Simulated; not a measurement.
**Zr$_{16}$O$_{32}$F (charge −1): single-point calculation (part 1 of 3)**

System: Zr$_{16}$O$_{32}$F (defect cell, 49 atoms in the cell, total charge −1).
Method: DFT PBE, scalar-relativistic, plane waves, PAW, spin-polarised.

The structure derives from a Materials Project entry. Figures and captions count atoms from 1; the log counts them from 0 in places.

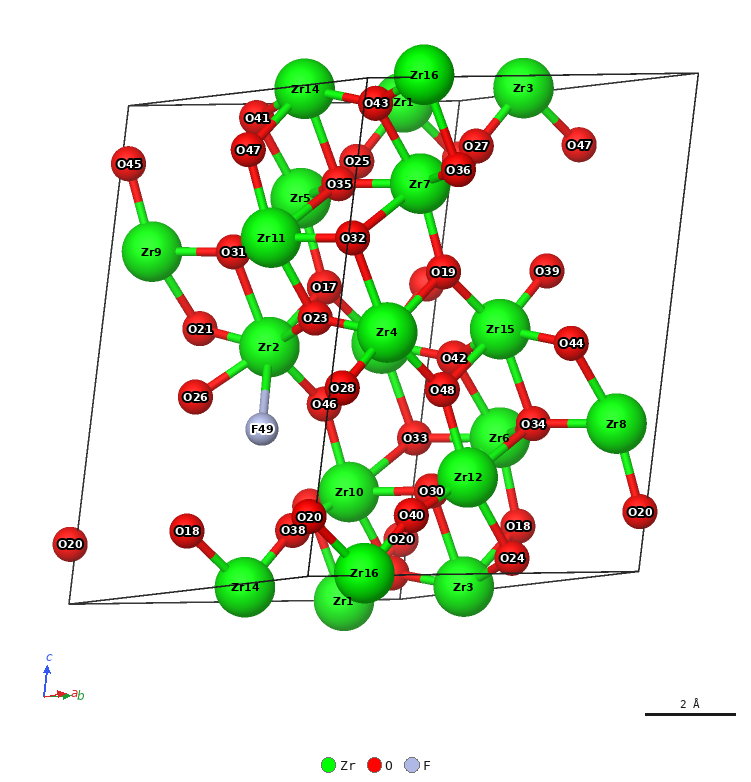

*The input geometry (ball-and-stick view of the cell of the calculation, seen at an oblique angle; atoms are numbered from 1 in the order of the input). An atom can appear more than once, as a periodic image.*

## The input
```yaml
crystal:
  lattice:
    - [1.0e-06, -7.971116, 1.0e-06]
    - [-4.558642, -1.992779, -6.744352]
    - [8.711377, -1.992779, -6.744352]
  atoms:
    - { symbol: Zr, position: [0.0558132027, 0.791749477, 0.9959251611] }
    - { symbol: Zr, position: [0.3078499227, 0.294229407, 0.4957770629] }
    - { symbol: Zr, position: [0.5555093338, 0.7928862007, 0.9966278127] }
    - { symbol: Zr, position: [0.8041395599, 0.2916501653, 0.4973642793] }
    - { symbol: Zr, position: [0.1982744503, 0.4130751868, 0.7995164264] }
    - { symbol: Zr, position: [0.453939209, 0.920728982, 0.2999260363] }
    - { symbol: Zr, position: [0.6982193677, 0.4130906478, 0.800789785] }
    - { symbol: Zr, position: [0.9517615587, 0.913511342, 0.3002853766] }
    - { symbol: Zr, position: [0.0560689071, 0.0836104088, 0.7033407908] }
    - { symbol: Zr, position: [0.3067445464, 0.5883155745, 0.202176195] }
    - { symbol: Zr, position: [0.555853714, 0.0828366216, 0.7036613966] }
    - { symbol: Zr, position: [0.8058705194, 0.5864412799, 0.2035593084] }
    - { symbol: Zr, position: [0.2026846032, 0.7076637599, 0.5047237067] }
    - { symbol: Zr, position: [0.4474503919, 0.207569325, 0.0070777897] }
    - { symbol: Zr, position: [0.7025104091, 0.7046789014, 0.5057466027] }
    - { symbol: Zr, position: [0.9481556483, 0.2068334323, 0.0073119237] }
    - { symbol: O, position: [0.2245515861, 0.4984137252, 0.6182690433] }
    - { symbol: O, position: [0.4619470919, 0.0013530184, 0.1209074353] }
    - { symbol: O, position: [0.7182139879, 0.5011598961, 0.621827984] }
    - { symbol: O, position: [0.9725863522, 0.0014330127, 0.1216060595] }
    - { symbol: O, position: [0.0496901202, 0.261151082, 0.5474337882], spin: 0.11 }
    - { symbol: O, position: [0.3062113815, 0.7480129563, 0.0382644478] }
    - { symbol: O, position: [0.553952995, 0.2468508597, 0.5407121648], spin: 0.2 }
    - { symbol: O, position: [0.8053883873, 0.7500977666, 0.0398944992] }
    - { symbol: O, position: [0.1275280406, 0.6198215029, 0.8751996305] }
    - { symbol: O, position: [0.2810436904, 0.1074392067, 0.3989134872], spin: 0.6 }
    - { symbol: O, position: [0.62859365, 0.6186467541, 0.8779144552] }
    - { symbol: O, position: [0.8898757918, 0.1143383894, 0.3832092499], spin: 0.2 }
    - { symbol: O, position: [0.0405590472, 0.6644661553, 0.1879832997] }
    - { symbol: O, position: [0.5384326566, 0.6722210862, 0.1907943206] }
    - { symbol: O, position: [0.2896344978, 0.1632333701, 0.6891297054] }
    - { symbol: O, position: [0.788970342, 0.163431891, 0.6892114787] }
    - { symbol: O, position: [0.2185621423, 0.8304264663, 0.3128744256] }
    - { symbol: O, position: [0.7209538135, 0.8264784173, 0.3140884808], spin: 0.2 }
    - { symbol: O, position: [0.4645896776, 0.3332139369, 0.8144156972] }
    - { symbol: O, position: [0.9646878989, 0.3334039076, 0.8147672385] }
    - { symbol: O, position: [0.126297299, 0.8770578681, 0.6266630962] }
    - { symbol: O, position: [0.3745977744, 0.3834025241, 0.1233881509] }
    - { symbol: O, position: [0.6278965319, 0.8784983466, 0.6248626194] }
    - { symbol: O, position: [0.8743551653, 0.3808157186, 0.1254981909] }
    - { symbol: O, position: [0.1982698318, 0.250561522, 0.9625988372] }
    - { symbol: O, position: [0.4518424909, 0.7543295388, 0.4612813651] }
    - { symbol: O, position: [0.6986215339, 0.248595122, 0.9634745847] }
    - { symbol: O, position: [0.9528666871, 0.7465012756, 0.4628668873] }
    - { symbol: O, position: [0.0328973036, 0.9971032128, 0.8818246043] }
    - { symbol: O, position: [0.2883564881, 0.4948508713, 0.3805029401] }
    - { symbol: O, position: [0.5343088876, 0.9969930671, 0.88214884] }
    - { symbol: O, position: [0.7823606194, 0.4946026828, 0.381876025] }
    - { symbol: F, position: [0.5371416706, 0.1378575965, 0.3197343111], spin: 0.19 }
magnetization:
  spin_polarized: true
total_charge: -1
basis:
  ecutwfc: 420
  fft_grid_basis: typed
kpoints:
  mp_grid: { grid: [2, 2, 1] }
hamiltonian:
  xc: pbe
  pseudopotentials: { kind: paw }
scf:
  occupations: { method: gaussian, width: 0.05 }
output:
  forces: true
  stress: false
  eigenvalues: true
  bader: true
  write_density: true
  volumetric_format: npy
  populations: true
```

Hardware: 4 threads of Intel Xeon (Granite Rapids), 32 GiB of memory available, shared host.

Command:
```bash
dft run input.yaml --threads 4 --pin off --max-ram 10240MiB --backend cpu --events-out ev --progress --plain --runs-dir out
```

## The program's output
```
Engine: dft, x86_64-unknown-linux-gnu
Pseudopotentials: kind: paw
Pseudopotential: Zr, paw, valence charge 12, recommended cutoff 420 eV (normal), Zr.paw
Pseudopotential: O, paw, valence charge 6, recommended cutoff 420 eV (normal), O.paw
Pseudopotential: F, paw, valence charge 7, recommended cutoff 420 eV (normal), F.paw
Functional definition: PBE
  parameter kappa = 0.804
  parameter beta = 0.06672455060314922
  exchange = pbe_x(kappa = kappa, mu = beta*pi^2/3)
  correlation = pbe_c(beta = beta)
Crystal: 49 atoms, lattice volume = 713.396 Å³
Basis set: ecut = 420 eV, 13895 PW (Γ), exchange–correlation on 108×120×150 points (8 copies of the dense FFT grid, shifted against one another)
Bands: 246, of which v1, the nominal top of the filled ones, is band 196 counted from 1 (195 counted from 0)
Symmetry: 1 space group operations
Space group: P1 (ITA 1), of the structure as read, at distance tolerance 8.9e-5 Å
Magnetic group: BNS 1.1 (UNI 1), of the structure as read, at distance tolerance 8.9e-5 Å
k-points: 4
Non-local potential: Zr, projectors of the file, l = 0: 3, l = 1: 2, l = 2: 2, l = 3: 2
Non-local potential: O, projectors of the file, l = 0: 2, l = 1: 2, l = 2: 1
Non-local potential: F, projectors of the file, l = 0: 2, l = 1: 2, l = 2: 1
PAW form: soft (Blöchl's): semilocal exchange-correlation on the pseudo side does not see the compensation charge
PAW one-centre angular grid: Zr, 590 points (default); XC on 64 Gauss nodes
PAW one-centre angular grid: O, 110 points (default); XC on 64 Gauss nodes
PAW one-centre angular grid: F, 110 points (default); XC on 64 Gauss nodes
Initial density: superposition of atomic densities (chi_scale 0.1, normalization cell, long waves kept (reshape's long-wave potential 0.55 eV rms))
Starting moments: Σ|m| = 1.5 μB on 6 of 49 sites
Initial wavefunctions: pseudopotential atomic-orbital guess
Functional: x = pbe(κ = 0.804, μ = 0.2195149727645171), c = pbe(β = 0.06672455060314922)
SCF iter   1: F=—  HF=-85958.030896 eV  |F-HF|=—  |Δ(HF+E_count)|=         —  Δρ=6.47e-2 (↑6.47e-2 ↓6.24e-2)  dr2=1.76e2  dr2_m=2.86e-1  M=0.274 μB ∫|m|=0.549 μB  β_m=0.30  ethr=3.10e-3  ⟨swp⟩=5.5  Hψ=7307  notcnv=0  defer=72
Mixer restart at iter 1: flushing history
preconditioner: auto → Resta (q_TF=auto, 2.469 Å⁻¹)  ε∞=5.2  [insulator: Δε(μ)=0.158 eV  Ē_g=10.967 eV  σ=0.050 eV  W_gap=0.53  n_scr=178 (ndim 8)  ℏωp=22.6 eV  f_vac=0.040  D(μ)=27.11/eV (n_scr^D=224)  ε∞_Penn≈5.2]
spin=Collinear: Resta preconditioning applied to the charge; magnetization (m = ρ↑ − ρ↓) channel mixes plain (no charge-response kernel on spin).
SCF iter   2: F=—  HF=-85966.878659 eV  |F-HF|=—  |Δ(HF+E_count)|=    8.85e0  Δρ=2.44e-2 (↑2.44e-2 ↓2.27e-2)  dr2=1.82e1  dr2_m=3.76e-1  M=0.802 μB ∫|m|=1.029 μB  β_m=0.31  ethr=3.10e-3  ⟨swp⟩=4.1  Hψ=6145  notcnv=0  defer=308
preconditioner: auto → Kerker (q_TF=auto, 2.469 Å⁻¹)  [metal: Δε(μ)=0.017 eV  Ē_g=10.853 eV  σ=0.050 eV  W_gap=0.19  n_scr=178 (ndim 8)  ℏωp=22.5 eV  f_vac=0.043  D(μ)=11.42/eV (n_scr^D=60)]
spin=Collinear: Kerker preconditioning applied to the charge; magnetization (m = ρ↑ − ρ↓) channel mixes plain (no charge-response kernel on spin).
SCF iter   3: F=—  HF=-85971.015091 eV  |F-HF|=—  |Δ(HF+E_count)|=    4.14e0  Δρ=1.94e-2 (↑1.66e-2 ↓1.94e-2)  dr2=1.01e1  dr2_m=9.52e-2  M=0.215 μB ∫|m|=0.602 μB  β_m=0.64  ethr=3.10e-3  ⟨swp⟩=2.0  Hψ=3076  notcnv=0  defer=309
SCF iter   4: F=—  HF=-85979.815448 eV  |F-HF|=—  |Δ(HF+E_count)|=    8.80e0  Δρ=8.34e-3 (↑8.34e-3 ↓7.94e-3)  dr2=2.61e0  dr2_m=3.49e-2  M=0.000 μB ∫|m|=0.141 μB  β_m=0.68  ethr=2.57e-3  ⟨swp⟩=2.5  Hψ=3392  notcnv=0  defer=334
SCF iter   5: F=—  HF=-85980.039865 eV  |F-HF|=—  |Δ(HF+E_count)|=   2.24e-1  Δρ=5.99e-3 (↑3.34e-3 ↓5.99e-3)  dr2=8.42e-1  dr2_m=6.43e-2  M=0.000 μB ∫|m|=0.104 μB  β_m=0.84  ethr=6.66e-4  ⟨swp⟩=2.1  Hψ=3393  notcnv=0  defer=332
SCF iter   6: F=—  HF=-85980.002846 eV  |F-HF|=—  |Δ(HF+E_count)|=   3.70e-2  Δρ=3.08e-3 (↑2.14e-3 ↓3.08e-3)  dr2=3.38e-1  dr2_m=5.05e-3  M=0.000 μB ∫|m|=0.043 μB  β_m=0.87  ethr=2.15e-4  ⟨swp⟩=2.0  Hψ=3112  notcnv=0  defer=332
SCF iter   7: F=—  HF=-85980.081630 eV  |F-HF|=—  |Δ(HF+E_count)|=   7.88e-2  Δρ=1.24e-3 (↑1.24e-3 ↓1.17e-3)  dr2=1.05e-1  dr2_m=2.40e-4  M=0.000 μB ∫|m|=0.012 μB  β_m=0.94  ethr=8.62e-5  ⟨swp⟩=2.6  Hψ=3115  notcnv=0  defer=334
preconditioner: auto → Resta (q_TF=auto, 2.469 Å⁻¹)  ε∞=5.1  [insulator: Δε(μ)=1.583 eV  Ē_g=11.119 eV  σ=0.050 eV  W_gap=1.00  n_scr=178 (ndim 8)  ℏωp=22.6 eV  f_vac=0.127  D(μ)=0.00/eV (n_scr^D=0)  ε∞_Penn≈5.1]
spin=Collinear: Resta preconditioning applied to the charge; magnetization (m = ρ↑ − ρ↓) channel mixes plain (no charge-response kernel on spin).
SCF iter   8: F=—  HF=-85980.106689 eV  |F-HF|=—  |Δ(HF+E_count)|=   2.51e-2  Δρ=1.57e-3 (↑1.42e-3 ↓1.57e-3)  dr2=5.08e-2  dr2_m=1.84e-3  M=0.000 μB ∫|m|=0.019 μB  β_m=0.76  ethr=2.69e-5  ⟨swp⟩=2.1  Hψ=3239  notcnv=0  defer=334
SCF iter   9: F=—  HF=-85980.104403 eV  |F-HF|=—  |Δ(HF+E_count)|=   2.29e-3  Δρ=5.86e-4 (↑4.22e-4 ↓5.86e-4)  dr2=5.40e-3  dr2_m=9.25e-4  M=0.000 μB ∫|m|=0.016 μB  β_m=0.88  ethr=1.30e-5  ⟨swp⟩=2.0  Hψ=2898  notcnv=0  defer=334
SCF iter  10: F=—  HF=-85980.108092 eV  |F-HF|=—  |Δ(HF+E_count)|=   3.69e-3  Δρ=2.49e-4 (↑2.12e-4 ↓2.49e-4)  dr2=1.45e-3  dr2_m=6.38e-5  M=0.000 μB ∫|m|=0.005 μB  β_m=0.83  ethr=1.38e-6  ⟨swp⟩=2.4  Hψ=3028  notcnv=0  defer=334
SCF iter  11: F=—  HF=-85980.108413 eV  |F-HF|=—  |Δ(HF+E_count)|=   3.21e-4  Δρ=1.33e-4 (↑1.18e-4 ↓1.33e-4)  dr2=4.89e-4  dr2_m=1.79e-5  M=0.000 μB ∫|m|=0.003 μB  β_m=0.77  ethr=3.70e-7  ⟨swp⟩=2.0  Hψ=2989  notcnv=0  defer=334
SCF iter  12: F=—  HF=-85980.108468 eV  |F-HF|=—  |Δ(HF+E_count)|=   5.56e-5  Δρ=3.88e-5 (↑3.88e-5 ↓3.81e-5)  dr2=4.98e-5  dr2_m=9.15e-8  M=0.000 μB ∫|m|=0.000 μB  β_m=0.85  ethr=1.25e-7  ⟨swp⟩=2.0  Hψ=2812  notcnv=0  defer=334
SCF iter  13: F=—  HF=-85980.108548 eV  |F-HF|=—  |Δ(HF+E_count)|=   8.01e-5  Δρ=2.74e-5 (↑2.74e-5 ↓2.72e-5)  dr2=2.03e-5  dr2_m=1.81e-8  M=0.000 μB ∫|m|=0.000 μB  β_m=0.75  ethr=1.27e-8  ⟨swp⟩=2.4  Hψ=2967  notcnv=0  defer=334
SCF iter  14: F=—  HF=-85980.108551 eV  |F-HF|=—  |Δ(HF+E_count)|=   2.37e-6  Δρ=8.20e-6 (↑8.03e-6 ↓8.20e-6)  dr2=1.73e-6  dr2_m=1.04e-8  M=0.000 μB ∫|m|=0.000 μB  β_m=0.79  ethr=5.17e-9  ⟨swp⟩=2.1  Hψ=2909  notcnv=0  defer=334
SCF iter  15: F=—  HF=-85980.108552 eV  |F-HF|=—  |Δ(HF+E_count)|=   1.25e-6  Δρ=4.32e-6 (↑4.27e-6 ↓4.32e-6)  dr2=4.51e-7  dr2_m=1.95e-9  M=0.000 μB ∫|m|=0.000 μB  β_m=0.78  ethr=4.43e-10  ⟨swp⟩=2.4  Hψ=3032  notcnv=0  defer=334
SCF iter  16: F=—  HF=-85980.108552 eV  |F-HF|=—  |Δ(HF+E_count)|=   2.53e-7  Δρ=1.70e-6 (↑1.67e-6 ↓1.70e-6)  dr2=8.44e-8  dr2_m=3.07e-10  M=0.000 μB ∫|m|=0.000 μB  β_m=0.85  ethr=1.15e-10  ⟨swp⟩=2.1  Hψ=3025  notcnv=0  defer=334
SCF iter  17: F=-85980.108552 eV  HF=-85980.108552 eV  |F-HF|=1.36e-8  |Δ(HF+E_count)|=   5.01e-8  Δρ=1.24e-6 (↑1.24e-6 ↓1.18e-6)  dr2=4.14e-8  dr2_m=2.56e-11  M=0.000 μB ∫|m|=0.000 μB  ethr=2.15e-11  ⟨swp⟩=13.9  Hψ=9744  notcnv=0
SCF 1 converged in 17 iterations: F = -85980.108552 eV  dr2 = 4.14e-8
  greatest PAW one-centre occupation: 0.995 electrons in one spin orbital (limit 2), on the Zr atom at site 10 (counted from 0), in its partial waves of l = 0
```

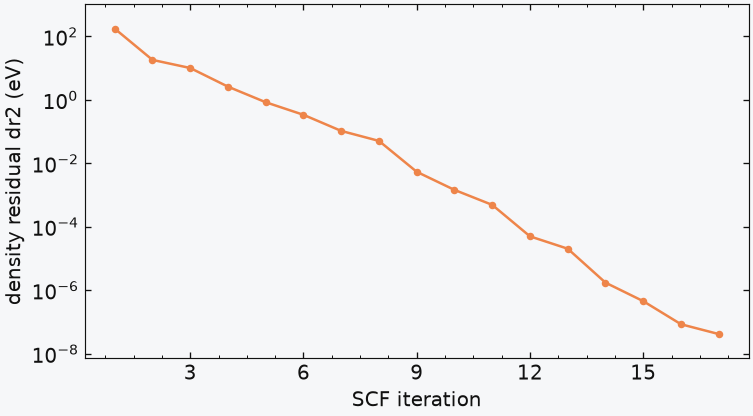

*Convergence of the self-consistent field: density residual dr2 against the SCF iteration.*

The residual falls at every step.

```
WARN: the starting moments were not kept: the SCF closed with an absolute magnetisation of 5.8e-6 μB, where they sum to 1.5 μB in size (6 sites). That is at most 0.1 of that sum. Measured as dr2_m measures the in/out step, that magnetisation stands 3.7e-12 eV from none, at or under the dr2_threshold of 1.0e-7 eV: it is no larger than a step whose dr2_m would equal this threshold. The system may hold no moment; this SCF shows only that its start led to no more than that. To try another start: raise the starting moments (crystal.atoms[].spin, magnetization.per_species, magnetization.initial_magnetization, or on a non-collinear deck that types none of these the spinor_matrix: blocks that start its atoms; where the total moment is fixed, keep their sum and leave initial_magnetization as it is; typed ones take the place of any that the run laid by itself, positive ones on a crystal's lanthanoids without a Hubbard term where scf.initial_density.shell_occupations: [] is typed) or, if the notice of its spin-set hold's release reads "site moments contracting" or "site moments show no strong build", lengthen the hold (scf.mixing.spin_hold: { on: { confirm: 4 } }). Each may lead to a state that holds a moment. A second SCF, from the converged charge density, with the starting moments and any scf.initial_density.shell_occupations laid on it anew, would have followed, and was not run: the deck does not ask for one (magnetization.retry_lost_moments is false, the default). To let it run, set magnetization.retry_lost_moments: true and run the deck again, where that key's refused combinations let it; where memory then withholds it, that run's warning says so.
SCF converged after 17 iterations
Magnetization: 0.0000 μB (196.0000 up, 196.0000 down)
Absolute magnetization: 0.0000 μB (∫|ρ↑−ρ↓|, with the PAW one-centre terms)
Spin contamination: 0.0000 ħ² per cell (⟨S²⟩ above its minimum at these occupations)
```

The run behind this (49 atoms in its input) took 1.8 min (wall time) on 4 threads of Intel Xeon 6975P-C (Granite Rapids). The machine was shared, so the time is rough. The program was a development build.
